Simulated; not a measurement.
# An interface of Mg on Sb, part 2 of 3

The task, for Sb: relax bulk Mg, strain Mg to the base's plane, then build the interface, and read its line-up and energy.

DFT r2SCAN, scalar-relativistic, plane waves, PAW. The steps go on from the part before.

## 6. Bulk reference on the slab's mesh

input.yaml

```yaml
crystal:
  lattice:
    - [3.3582702323, 0.0, 0.0]
    - [-1.6791351161, 2.9083473339, 0.0]
    - [0.0, 0.0, 5.5461872541]
  atoms:
    - { symbol: Sb, position: [0.3333333333, 0.6666666667, 0.25] }
    - { symbol: Sb, position: [0.6666666667, 0.3333333333, 0.75] }
basis:
  ecutwfc: 500
kpoints:
  mp_grid: { grid: [12, 12, 6] }
hamiltonian:
  xc: r2scan
scf:
  occupations: { method: gaussian, width: 0.1 }
output:
  forces: true
  stress: true
  eigenvalues: true
```

Launch:

```console
dft run input.yaml --threads 2 --pin off --max-ram 5120MiB --backend cpu --events-out ev --progress --plain --runs-dir out
```

Log, shortened:

```text
Warning: RAYON_NUM_THREADS=2 ignored (pool sized by the plan → 2); use --threads N
[...]
Pseudopotentials: kind: paw
Pseudopotential: Sb, paw, valence charge 15, recommended cutoff 500 eV (meta_gga), Sb.paw
Functional definition: r2SCAN
[...]
Crystal: 2 atoms, lattice volume = 54.170 Å³
Basis set: ecut = 500 eV, 1365 PW (Γ), exchange–correlation on 100×100×180 points (64 copies of the dense FFT grid, shifted against one another)
[...]
--- Stress (GPa, compression-positive) ---
        0.030101      -0.000000       0.000000
       -0.000000       0.030101      -0.000000
        0.000000      -0.000000       0.519645
  P = ⅓ Tr σ = 0.1933 GPa (1.933 kbar)
--- Band table (eV; the first three rows and the last of 76) ---
  k-point 0: bands = ["-18.6527", "-18.6414", "-18.6372", "-18.6372", "-18.6329", "-18.6329", "-18.6209", "-18.6209", "-18.5697", "-18.5697", "-1.9988", "1.8913", "5.4019", "15.3853", "15.3853", "17.0205", "17.0839", "17.0839", "20.0869"]
[...]
```

It took 2.3 s on 2 threads of AMD EPYC 9R45 (Zen 5), shared host; peak memory 0.55 GiB.

The bulk reference has the slab's in-plane cell, mesh and smearing. Its energy with the smearing taken to zero: -6498.7148 eV/atom.

## 7. The film's bulk on the base's lattice

The (001) plane of Mg is fitted to the (001) plane of Sb, a strain of +5.3 % along x and +5.3 % along y; the third vector and the atoms relax.

input.yaml

```yaml
crystal:
  lattice:
    - [3.3582702323, 0.0, 0.0]
    - [-1.6791351161, 2.9083473339, 0.0]
    - [0.0, 0.0, 4.8100873033]
  atoms:
    - { symbol: Mg, position: [0.3333333333, 0.6666666667, 0.25] }
    - { symbol: Mg, position: [0.6666666667, 0.3333333333, 0.75] }
basis:
  ecutwfc: 500
kpoints:
  mp_grid: { grid: [12, 12, 7] }
hamiltonian:
  xc: r2scan
scf:
  occupations: { method: gaussian, width: 0.1 }
output:
  forces: true
  stress: true
  eigenvalues: true
  write_density: true
  write_potential: true
  elf: true
  volumetric_format: npy
relax:
  adjacent_minimum: "off"
  f_tol: 0.01
  max_steps: 50
  cell: { fix: [a, b, gamma], stress_tol: 0.1 }
```

Launch:

```console
dft run input.yaml --threads 2 --pin off --max-ram 5120MiB --backend cpu --events-out ev --progress --plain --runs-dir out
```

Log:

```text
Warning: RAYON_NUM_THREADS=2 ignored (pool sized by the plan → 2); use --threads N
Engine: dft, x86_64-unknown-linux-gnu
Pseudopotentials: kind: paw
Pseudopotential: Mg, paw, valence charge 10, recommended cutoff 500 eV (meta_gga), Mg.paw
Functional definition: r2SCAN
  parameter k0 = 0.174
  parameter k1 = 0.065
  parameter a1 = 4.9479
  exchange = r2scan_x(k0 = k0, k1 = k1, a1 = a1)
  correlation = r2scan_c
Crystal: 2 atoms, lattice volume = 46.980 Å³
Basis set: ecut = 500 eV, 1169 PW (Γ), exchange–correlation on 100×100×144 points (64 copies of the dense FFT grid, shifted against one another)
Bands: 14, of which v1, the nominal top of the filled ones, is band 10 counted from 1 (9 counted from 0)
Symmetry: 24 space group operations
Space group: P63/mmc (ITA 194), of the structure as read, at distance tolerance 3.6e-5 Å
k-points: 76 of 1008
Non-local potential: Mg, projectors of the file, l = 0: 3, l = 1: 2, l = 2: 1
PAW form: soft (Blöchl's): semilocal exchange-correlation on the pseudo side does not see the compensation charge
PAW frozen core: Mg, regenerated for the run's functional (the file was generated under x = pbe(κ = 0.804, μ = 0.2195149727645171), c = pbe(β = 0.06672455060314922))
PAW one-centre angular grid: Mg, 302 points (default); XC on 224 Gauss nodes
Initial density: superposition of atomic densities (neutral atoms: chi_scale 0, normalization atom), corrected by the library's trained network
Initial wavefunctions: pseudopotential atomic-orbital guess
Functional: x = r2scan, c = r2scan; τ floored in thin density (d = 2e-4 eV/Å³)
SCF iter   1: F=—  HF=-3852.729686 eV  |F-HF|=—  |Δ(HF+E_count)|=         —  Δρ=7.43e-3  dr2=8.57e-3  dr2_τ=5.67e-4  ethr=1.77e-3  ⟨swp⟩=5.0  Hψ=5725  notcnv=0
preconditioner: auto → none  [metal: Δε(μ)=0.096 eV  Ē_g=7.209 eV  σ=0.100 eV  W_gap=0.48  n_scr=8 (ndim 8)  ℏωp=10.8 eV  f_vac=0.000  D(μ)=0.57/eV (n_scr^D=2)  sad-step TF]
SCF iter   2: F=—  HF=-3852.737718 eV  |F-HF|=—  |Δ(HF+E_count)|=   8.03e-3  Δρ=3.12e-3  dr2=2.23e-3  dr2_τ=6.36e-5  ethr=4.29e-5  ⟨swp⟩=2.0  Hψ=2732  notcnv=0  defer=4
SCF iter   3: F=—  HF=-3852.738503 eV  |F-HF|=—  |Δ(HF+E_count)|=   7.85e-4  Δρ=6.77e-4  dr2=1.50e-4  dr2_τ=4.49e-6  ethr=1.12e-5  ⟨swp⟩=3.0  Hψ=1831  notcnv=0  defer=4
SCF iter   4: F=—  HF=-3852.738590 eV  |F-HF|=—  |Δ(HF+E_count)|=   8.71e-5  Δρ=3.97e-5  dr2=6.63e-7  dr2_τ=2.63e-8  ethr=7.48e-7  ⟨swp⟩=1.9  Hψ=1185  notcnv=0  defer=4
SCF iter   5: F=—  HF=-3852.738591 eV  |F-HF|=—  |Δ(HF+E_count)|=   5.30e-7  Δρ=5.20e-6  dr2=9.42e-9  dr2_τ=4.65e-10  ethr=3.31e-9  ⟨swp⟩=2.5  Hψ=1699  notcnv=0  defer=4
SCF iter   6: F=-3852.738591 eV  HF=-3852.738591 eV  |F-HF|=1.91e-11  |Δ(HF+E_count)|=   1.22e-8  Δρ=3.46e-7  dr2=4.54e-11  dr2_τ=4.99e-12  ethr=4.71e-11  ⟨swp⟩=5.2  Hψ=5621  notcnv=0
SCF 1 converged in 6 iterations: F = -3852.738591 eV  dr2 = 4.54e-11
relax step   1: F+E_penalty+E_count = -3852.73859102 eV  Δ(F+E_penalty+E_count) = +0.000e0 eV  max|allowed force component| = 6.939e-18 eV/Å  Δτ_max = 0.0000 Å  P = -0.968 GPa  Ω = 46.980 Å³  fix = [a, b, gamma]  reactions: a -3.027, b -3.027 GPa  (6 SCF iters, accepted)
Crystal: 2 atoms, lattice volume = 48.380 Å³
Basis set: ecut = 500 eV, 1207 PW (Γ), exchange–correlation on 100×100×144 points (64 copies of the dense FFT grid, shifted against one another)
Initial density: handed on by an earlier stage of this run
Initial wavefunctions: those handed on with the density
iter 1 solved again at ethr=4.75e-7 eV; its pass at ethr=3.10e-3 eV (dr2=9.50e-5 eV) is discarded
SCF iter   1: F=—  HF=-3852.749932 eV  |F-HF|=—  |Δ(HF+E_count)|=         —  Δρ=3.84e-4  dr2=9.75e-5  dr2_τ=1.82e-3  ethr=4.75e-7  ⟨swp⟩=2.1  Hψ=8152  notcnv=0
preconditioner: auto → none  [insulator: Δε(μ)=0.119 eV  Ē_g=7.104 eV  σ=0.100 eV  W_gap=0.60  n_scr=8 (ndim 8)  ℏωp=10.7 eV  f_vac=0.000  D(μ)=0.45/eV (n_scr^D=2)  ε∞_Penn≈3.3]
SCF iter   2: F=—  HF=-3852.755714 eV  |F-HF|=—  |Δ(HF+E_count)|=   5.78e-3  Δρ=2.19e-4  dr2=2.76e-5  dr2_τ=2.77e-7  ethr=4.75e-7  ⟨swp⟩=3.0  Hψ=2051  notcnv=0
SCF iter   3: F=—  HF=-3852.755729 eV  |F-HF|=—  |Δ(HF+E_count)|=   1.50e-5  Δρ=7.14e-5  dr2=2.63e-6  dr2_τ=5.19e-8  ethr=1.38e-7  ⟨swp⟩=2.4  Hψ=1551  notcnv=0
SCF iter   4: F=-3852.755730 eV  HF=-3852.755730 eV  |F-HF|=2.22e-9  |Δ(HF+E_count)|=   1.33e-6  Δρ=6.41e-6  dr2=1.23e-8  dr2_τ=9.39e-10  ethr=1.00e-9  ⟨swp⟩=6.9  Hψ=6857  notcnv=0
SCF 2 converged in 4 iterations: F = -3852.755730 eV  dr2 = 1.23e-8
relax step   2: F+E_penalty+E_count = -3852.75573012 eV  Δ(F+E_penalty+E_count) = -1.714e-2 eV  max|allowed force component| = 1.156e-17 eV/Å  Δτ_max = 0.0000 Å  P = -2.135 GPa  Ω = 48.380 Å³  energy of the carried Pulay correction = -2.638e-4 eV  fix = [a, b, gamma]  reactions: a -3.641, b -3.641 GPa  (4 SCF iters, dr2 threshold 2.00e-7 eV, accepted)
Crystal: 2 atoms, lattice volume = 48.922 Å³
iter 1 solved again at ethr=1.01e-7 eV; its pass at ethr=3.10e-3 eV (dr2=2.02e-5 eV) is discarded
SCF iter   1: F=—  HF=-3852.756124 eV  |F-HF|=—  |Δ(HF+E_count)|=         —  Δρ=1.59e-4  dr2=1.81e-5  dr2_τ=2.58e-4  ethr=1.01e-7  ⟨swp⟩=2.9  Hψ=7934  notcnv=0
preconditioner: auto → none  [metal: Δε(μ)=0.061 eV  Ē_g=7.065 eV  σ=0.100 eV  W_gap=0.33  n_scr=8 (ndim 8)  ℏωp=10.6 eV  f_vac=0.000  D(μ)=0.45/eV (n_scr^D=2)]
SCF iter   2: F=—  HF=-3852.757017 eV  |F-HF|=—  |Δ(HF+E_count)|=   8.92e-4  Δρ=7.27e-5  dr2=2.88e-6  dr2_τ=3.89e-8  ethr=9.06e-8  ⟨swp⟩=2.8  Hψ=1929  notcnv=0
SCF iter   3: F=—  HF=-3852.757019 eV  |F-HF|=—  |Δ(HF+E_count)|=   2.25e-6  Δρ=2.34e-5  dr2=2.56e-7  dr2_τ=8.57e-9  ethr=1.44e-8  ⟨swp⟩=3.0  Hψ=1830  notcnv=0
SCF iter   4: F=-3852.757019 eV  HF=-3852.757019 eV  |F-HF|=2.19e-9  |Δ(HF+E_count)|=   1.85e-7  Δρ=2.28e-6  dr2=1.71e-9  dr2_τ=1.47e-10  ethr=1.00e-9  ⟨swp⟩=8.2  Hψ=6940  notcnv=0
SCF 3 converged in 4 iterations: F = -3852.757019 eV  dr2 = 1.71e-9
relax step   3: F+E_penalty+E_count = -3852.75701895 eV  Δ(F+E_penalty+E_count) = -1.289e-3 eV  max|allowed force component| = 2.544e-17 eV/Å  Δτ_max = 0.0000 Å  P = -2.527 GPa  Ω = 48.922 Å³  energy of the carried Pulay correction = -3.631e-4 eV  fix = [a, b, gamma]  reactions: a -3.777, b -3.777 GPa  (4 SCF iters, dr2 threshold 2.00e-7 eV, accepted)
Basis set: ecut = 500 eV, 1207 PW (Γ), exchange–correlation on 100×100×160 points (64 copies of the dense FFT grid, shifted against one another)
Initial wavefunctions: pseudopotential atomic-orbital guess (no wavefunctions were taken with the density)
iter 1 solved again at ethr=3.63e-8 eV; its pass at ethr=3.10e-3 eV (dr2=7.26e-6 eV) is discarded
SCF iter   1: F=—  HF=-3852.757343 eV  |F-HF|=—  |Δ(HF+E_count)|=         —  Δρ=3.86e-5  dr2=6.61e-8  dr2_τ=6.28e-7  ethr=3.63e-8  ⟨swp⟩=3.2  Hψ=8553  notcnv=0
preconditioner: auto → none  [metal: Δε(μ)=0.064 eV  Ē_g=7.065 eV  σ=0.100 eV  W_gap=0.34  n_scr=8 (ndim 8)  ℏωp=10.6 eV  f_vac=0.000  D(μ)=0.45/eV (n_scr^D=2)]
SCF iter   2: F=—  HF=-3852.757343 eV  |F-HF|=—  |Δ(HF+E_count)|=   5.66e-7  Δρ=1.91e-5  dr2=1.76e-8  dr2_τ=1.80e-8  ethr=3.30e-10  ⟨swp⟩=2.0  Hψ=1833  notcnv=0
SCF iter   3: F=—  HF=-3852.757343 eV  |F-HF|=—  |Δ(HF+E_count)|=   1.41e-7  Δρ=2.37e-6  dr2=4.69e-10  dr2_τ=2.94e-10  ethr=8.82e-11  ⟨swp⟩=2.0  Hψ=1831  notcnv=0
SCF iter   4: F=-3852.757343 eV  HF=-3852.757343 eV  |F-HF|=1.35e-10  |Δ(HF+E_count)|=   3.77e-9  Δρ=4.81e-7  dr2=5.10e-11  dr2_τ=1.17e-11  ethr=1.00e-12  ⟨swp⟩=6.4  Hψ=4929  notcnv=0
SCF 4 converged in 4 iterations: F = -3852.757343 eV  dr2 = 5.10e-11
relax step   4: F+E_penalty+E_count = -3852.75734343 eV  Δ(F+E_penalty+E_count) = -3.245e-4 eV  max|allowed force component| = 3.007e-17 eV/Å  Δτ_max = 0.0000 Å  P = -2.530 GPa  Ω = 48.922 Å³  fix = [a, b, gamma]  reactions: a -3.778, b -3.778 GPa  stress off target by 3.50e-2 GPa on what of the cell is left free  SCF on the basis re-selected at this cell (its energy is not comparable with the rows above)  (4 SCF iters)
basis re-selected at this cell: Δ(F+E_penalty+E_count) = -3.245e-4 eV, ΔP = -0.003 GPa vs the last step (what re-selecting the basis moved, of the pressure what is left beyond the Pulay correction that the steps carried, after the strain that the cell walked since its last selection, with what the two solves' SCF thresholds leave and, on support functions, any second-order correction that the steps lacked; it is no measure of the basis error at this ecutwfc). The dense FFT grid was sized anew with the basis: this SCF ran on 25×25×40 points, the steps before it on 25×25×36, so part of this shift can come from that change (see relax.cell in the input reference). This SCF's stress stands 3.50e-2 GPa from its target on what of the cell is left free (relax.cell.stress_tol is 1.00e-1 GPa) and its largest allowed force component is 3.01e-17 eV/Å (relax.f_tol is 1.00e-2 eV/Å): within both
SCF converged after 4 iterations
Free energy (F): -3852.757343 eV
Harris-Foulkes:  -3852.757343 eV  (|F-HF|=1.35e-10)
Internal energy: -3852.755077 eV  (E = F + TS)
E sigma→0 (E₀):  -3852.756210 eV
Entropy (-TS):   -0.002267 eV (-1.133 meV/atom)
Fermi energy:    5.136886 eV
--- Per-component energies (eV) ---
  E_band       = -754.983491
  E_kinetic    = 147.719280
  E_local      = -3295.763186  (includes V_loc(G=0)·N_el)
  E_nonlocal   = 191.750202
  E_hartree    = 1179.800080
  E_xc         = -52.186427
  E_vxc        = -75.829830  (∫ρ·V_xc dr)
  E_paw        = -592.879570  (= ΣΔE_a)
  E_vpaw       = -87.454651  (= ΣTr[D̂ρ^β])
  E_aug_tail   = -0.000003  (compensation charges beyond the density's cutoff)
  E_vtau       = 4.994448  (kinetic-family band-sum trace: ∫τ·v_τ [+ j·A + Jᵃ·Aᵃ] dr)
  E_ewald      = -1431.143036
  E_core_change = -0.052416  (= ΣΔE_core)
  E_smearing   = -0.002267  (= −TS)
  E_closure    = -0.000000  (closes the sum)
  Σ components = -3852.757343   (vs F -3852.757343, Δ=0.00e0)
--- Forces (eV/Å), atoms counted from 1 ---
  atom   1  Mg     0.00000000    -0.00000000     0.00000000
  atom   2  Mg    -0.00000000     0.00000000     0.00000000
  max |Σ_I F_I| component: 4.63e-18 eV/Å
--- Stress (GPa, compression-positive) ---
       -3.777953      -0.000000       0.000000
       -0.000000      -3.777953       0.000000
        0.000000      -0.000000      -0.035029
  P = ⅓ Tr σ = -2.5303 GPa (-25.303 kbar)
--- Band table (eV; the first three rows and the last of 76) ---
  k-point 0: bands = ["-73.9503", "-73.9470", "-39.0617", "-39.0411", "-39.0411", "-39.0346", "-39.0346", "-39.0279", "-1.9556", "3.8661", "4.7840", "15.4050", "15.4050", "15.5683"]
  k-point 1: bands = ["-73.9501", "-73.9472", "-39.0600", "-39.0407", "-39.0407", "-39.0349", "-39.0349", "-39.0296", "-1.8243", "2.6361", "6.2387", "15.5014", "15.5014", "15.6776"]
  k-point 2: bands = ["-73.9497", "-73.9476", "-39.0554", "-39.0398", "-39.0398", "-39.0358", "-39.0358", "-39.0343", "-1.4313", "1.2688", "8.2789", "15.4524", "15.7836", "15.7836"]
  k-point 75: bands = ["-73.9476", "-73.9476", "-39.0560", "-39.0560", "-39.0491", "-39.0465", "-39.0347", "-39.0347", "5.0498", "5.0498", "5.3123", "6.1781", "6.7219", "6.7219"]
--- Relaxed structure (3 steps of the walk, 3 accepted, 1 SCFs on fresh bases) ---
  F+E_penalty+E_count = -3852.75734343 eV   max|allowed force component| = 3.007e-17 eV/Å   (the final SCF, on the basis selected at the relaxed cell)
  cell:  # Å, volume = 48.9222 Å³
    - [3.3582702322740956, -2.886754291658662e-11, 4.779911998256973e-34]
    - [-1.6791351161120478, 2.908347333936868, -3.424837303676824e-34]
    - [6.846320404087493e-34, -1.711580101021873e-34, 5.008924208668629]
  atoms:
    - { symbol: Mg, position: [0.3333333333333333, 0.6666666666666665, 0.24999999999999994] }
    - { symbol: Mg, position: [0.6666666666666665, 0.33333333333333326, 0.7499999999999997] }
```

It took 4.1 s on 2 threads of AMD EPYC 9R45 (Zen 5), shared host; peak memory 0.53 GiB.

Relaxation path:

| step | E - E(step 1) (eV/cell) | largest force component (eV/Å) | pressure (GPa) | volume (Å³) |
| --- | --- | --- | --- | --- |
| 1 | 0.0000 | 0.0000 | -0.97 | 46.98 |
| 2 | -0.0171 | 0.0000 | -2.13 | 48.38 |
| 3 | -0.0184 | 0.0000 | -2.53 | 48.92 |
| 4 | -0.0188 | 0.0000 | -2.53 | 48.92 |

Step 1 is the start. Step 4 repeats the geometry before it on a plane-wave basis chosen anew for that cell, so its energy need not be comparable with the rows above.

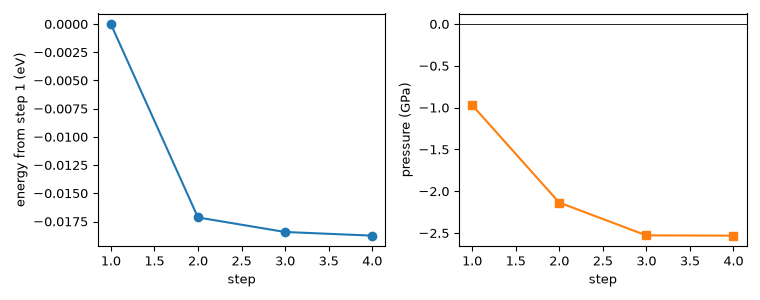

Energy and pressure along the relaxation.

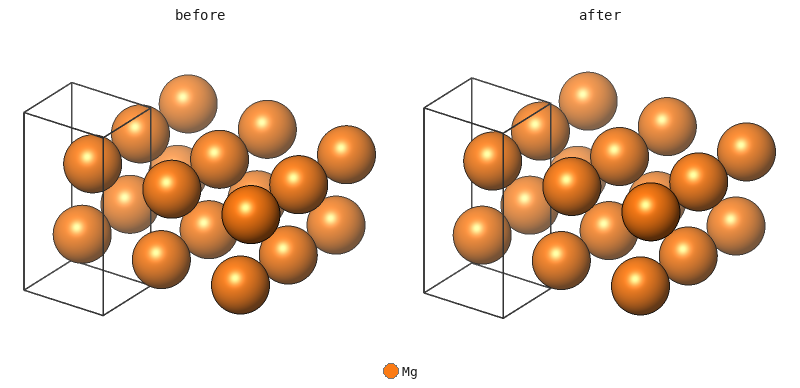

Before and after, at one scale.

|  | before | after | change |
| --- | --- | --- | --- |
| a (Å) | 3.358 | 3.358 | 0.0 % |
| b (Å) | 3.358 | 3.358 | 0.0 % |
| c (Å) | 4.810 | 5.009 | +4.1 % |
| volume (Å³/atom) | 23.49 | 24.46 | +4.1 % |
| shortest distance (Å) | 3.089 | 3.167 | +2.5 % |
| space group (0.01 Å) | P6_3/mmc | P6_3/mmc | same |

The run keeps the 24 symmetry operations of the start, so it could not have lowered the symmetry.

## 8. Changed: lower_state_search standard, preconditioner ldos

input.yaml

```yaml
crystal:
  lattice:
    - [3.3582702323, 0.0, 0.0]
    - [-1.6791351161, 2.9083473339, 0.0]
    - [0.0, 0.0, 5.0089242087]
  atoms:
    - { symbol: Mg, position: [0.3333333333, 0.6666666667, 0.25] }
    - { symbol: Mg, position: [0.6666666667, 0.3333333333, 0.75] }
basis:
  ecutwfc: 500
kpoints:
  mp_grid: { grid: [12, 12, 7] }
hamiltonian:
  xc: r2scan
scf:
  occupations: { method: gaussian, width: 0.1 }
  lower_state_search: standard
  mixing: { preconditioner: ldos }
output:
  forces: true
  eigenvalues: true
  stress: true
```

Launch:

```console
dft run input.yaml --threads 2 --pin off --max-ram 5120MiB --backend cpu --events-out ev --progress --plain --runs-dir out
```

Log, shortened:

```text
Warning: RAYON_NUM_THREADS=2 ignored (pool sized by the plan → 2); use --threads N
[...]
Pseudopotentials: kind: paw
Pseudopotential: Mg, paw, valence charge 10, recommended cutoff 500 eV (meta_gga), Mg.paw
Functional definition: r2SCAN
[...]
Crystal: 2 atoms, lattice volume = 48.922 Å³
Basis set: ecut = 500 eV, 1207 PW (Γ), exchange–correlation on 100×100×160 points (64 copies of the dense FFT grid, shifted against one another)
[...]
  atom   2  Mg     0.00000000     0.00000000     0.00000000
[...]
--- Stress (GPa, compression-positive) ---
       -3.777948       0.000000      -0.000000
        0.000000      -3.777948       0.000000
       -0.000000       0.000000      -0.035036
  P = ⅓ Tr σ = -2.5303 GPa (-25.303 kbar)
--- Band table (eV; the first three rows and the last of 76) ---
  k-point 0: bands = ["-73.9502", "-73.9470", "-39.0616", "-39.0410", "-39.0410", "-39.0345", "-39.0345", "-39.0279", "-1.9557", "3.8661", "4.7840", "15.4050", "15.4050", "15.5683"]
[...]
```

It took 1.1 s on 2 threads of AMD EPYC 9R45 (Zen 5), shared host; peak memory 0.5 GiB.

| run | ending | energy change | pressure (GPa) | gap (eV) | force (eV/Å) | cycles | time |
| --- | --- | --- | --- | --- | --- | --- | --- |
| step 7 | converged | 0 | -2.5 | 0.00 | 0.00 | - | 4.1 s |
| variant | converged | 0.0 meV/atom | -2.5 | 0.00 | 0.00 | 6 | 1.1 s |

The changed input (search for lower states and mixing) leaves the energy the same to the digits printed.

The pressure that remains comes from the held plane.

## 9. Single point of the strained film

Edit input.yaml of step 7 so:

```diff
@@ -4,3 +4,3 @@
     - [-1.6791351161, 2.9083473339, 0.0]
-    - [0.0, 0.0, 4.8100873033]
+    - [0.0, 0.0, 5.0089242087]
   atoms:
@@ -24,6 +24 @@
   volumetric_format: npy
-relax:
-  adjacent_minimum: "off"
-  f_tol: 0.01
-  max_steps: 50
-  cell: { fix: [a, b, gamma], stress_tol: 0.1 }
```

Launch:

```console
dft run input.yaml --threads 2 --pin off --max-ram 5120MiB --backend cpu --events-out ev --progress --plain --runs-dir out
```

Log, shortened:

```text
Warning: RAYON_NUM_THREADS=2 ignored (pool sized by the plan → 2); use --threads N
[...]
Pseudopotentials: kind: paw
Pseudopotential: Mg, paw, valence charge 10, recommended cutoff 500 eV (meta_gga), Mg.paw
Functional definition: r2SCAN
[...]
Crystal: 2 atoms, lattice volume = 48.922 Å³
Basis set: ecut = 500 eV, 1207 PW (Γ), exchange–correlation on 100×100×160 points (64 copies of the dense FFT grid, shifted against one another)
[...]
  atom   2  Mg     0.00000000     0.00000000     0.00000000
[...]
--- Stress (GPa, compression-positive) ---
       -3.777967       0.000000      -0.000000
        0.000000      -3.777967       0.000000
       -0.000000       0.000000      -0.035052
  P = ⅓ Tr σ = -2.5303 GPa (-25.303 kbar)
--- Band table (eV; the first three rows and the last of 76) ---
  k-point 0: bands = ["-73.9503", "-73.9470", "-39.0617", "-39.0411", "-39.0411", "-39.0346", "-39.0346", "-39.0279", "-1.9556", "3.8661", "4.7840", "15.4049", "15.4049", "15.5683"]
[...]
```

Run time: 1.2 s. Hardware: 2 threads of AMD EPYC 9R45 (Zen 5), shared host; peak memory 0.5 GiB.

## 10. The interface cell

4 atoms of Mg (001) lie on 4 atoms of Sb (001), repeated as a superlattice. The planes that meet are Sb and Mg at one interface, Sb and Mg at the other. The film continues the base's lattice.

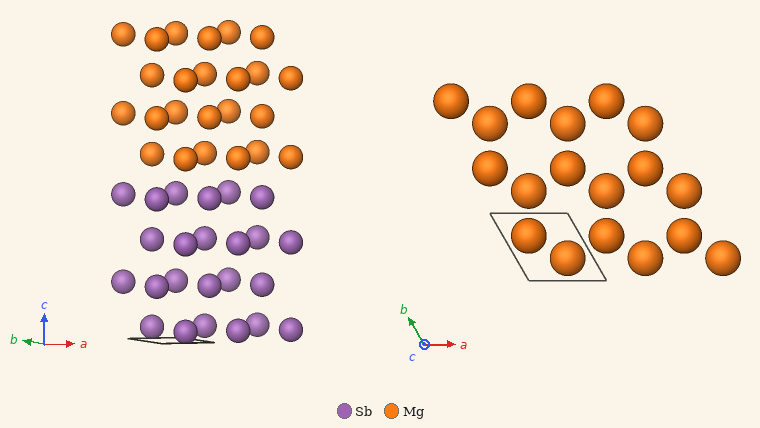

The stack as built, seen from the side (left, normal up) and from above (right); antimony purple, magnesium orange. 3×3 surface cells are drawn (two deep in side views), with atoms on the cell's edges repeated; the outline under the slab is one cell, and the vacuum is left out.

(Continued in part 3 of 3.)
